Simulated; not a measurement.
# Zr (P6_3/mmc, 2 atoms in the cell): mode 4 E2g against volume, fitted and tested on a withheld row

System: Zr (P6_3/mmc, 2 atoms in the cell), 2 Zr in the cell. From the study “Phonons of Zr (P6_3/mmc, 2 atoms in the cell) against volume”.

Method: DFT LDA, scalar-relativistic, plane waves, PAW; PAW set soft_1. Settings shared by all rows: cutoff 420 eV, 15×15×8 k-mesh. These are harmonic frequencies at zero temperature: anharmonic shifts, linewidths and thermal expansion are left out. The PAW files were made for PBE; the program adapts parts of them to the functional of the run, but their partial waves stay those of PBE, an approximation that was not tested in this session. Only the zone centre was solved, so an instability at another wavevector cannot show here.

Each mode is tracked from rest by its pattern, and modes that stay within 0.3 cm⁻¹ of each other stand once; shape and atoms are relaxed in each cell where symmetry leaves them free; all runs use 15×15×8 k points and Methfessel-Paxton smearing of 0.2 eV.

Results; the value marked ? is withheld:

| volume (Å³/atom) | mode 4 E2g (cm⁻¹) |
| --- | --- |
| 19.603 | 34.71 |
| 20.039 | 37.43 |
| 20.474 | 40.90 |
| 20.91 | 44.41 |
| 21.346 | 48.04 |
| 21.563 | 49.94 |
| 21.781 | 51.85 |
| 22.217 | ? |
| 22.652 | 58.76 |
| 23.088 | 61.61 |

Q: What mode 4 E2g should the row at volume = 22.217 Å³/atom hold? Fit a suitable law to the other rows.

**Law.** A mode obeys ln ω = const − γ ln V where its Grüneisen parameter γ is constant; over this range γ drifts, so a cubic in u = ln(V/21.563) is fitted. In symbols, ln ω = c0 + c1 u + c2 u² + c3 u³, with mode 4 E2g in cm⁻¹.

**Fit.** Least squares on 9 rows gives c0 = 3.9113, c1 = 3.7273, c2 = -6.1283 and c3 = -52.5035.

| volume (Å³/atom) | ln ω | computed | fit | computed − fit |
| --- | --- | --- | --- | --- |
| 19.603 | 3.5470 | 34.71 | 34.670 | 0.040 |
| 20.039 | 3.6225 | 37.43 | 37.556 | -0.126 |
| 20.474 | 3.7111 | 40.90 | 40.813 | 0.087 |
| 20.91 | 3.7935 | 44.41 | 44.363 | 0.047 |
| 21.346 | 3.8720 | 48.04 | 48.088 | -0.048 |
| 21.563 | 3.9108 | 49.94 | 49.964 | -0.024 |
| 21.781 | 3.9484 | 51.85 | 51.838 | 0.012 |
| 22.652 | 4.0735 | 58.76 | 58.779 | -0.019 |
| 23.088 | 4.1208 | 61.61 | 61.598 | 0.012 |

At u = 0 the slope gives γ = −c1 = -3.73, and γ changes by −2 c2 = 12.3 per unit of ln V.

**Prediction.** At volume = 22.217 Å³/atom, the fit gives ln ω = 4.0158, so the law predicts 55.467 cm⁻¹. The computed value is 55.50 cm⁻¹, 0.033 above the prediction (0.1 % of it). The row lies between fitted rows, so this is an interpolation.

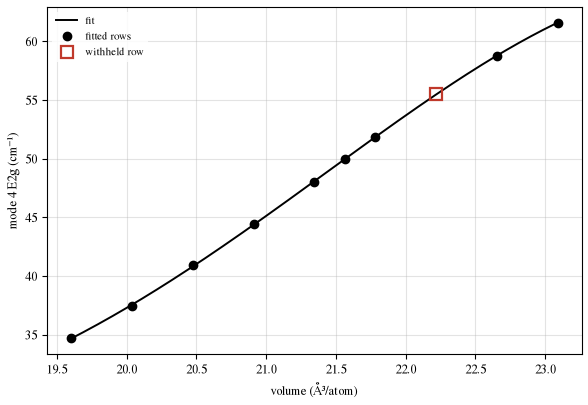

The rows, the fitted law and the withheld row.

Measured cost of this study's runs, whether or not they are used above (LDA, Zr, 2 atoms, k-mesh 15×15×8, cutoff 420 eV), all on 4 threads of AMD EPYC 7B13 (Zen 3), shared host:

| run | runs | wall time |
| --- | --- | --- |
| cell relaxation | 11 | 3.5 to 6.4 s each |
| DFPT phonons | 10 | 12 to 13 s each |

[Hosts, paths, dates, database ids (printed as entryN), source tags and the programs' standing remarks are cut or masked in the printed files.]
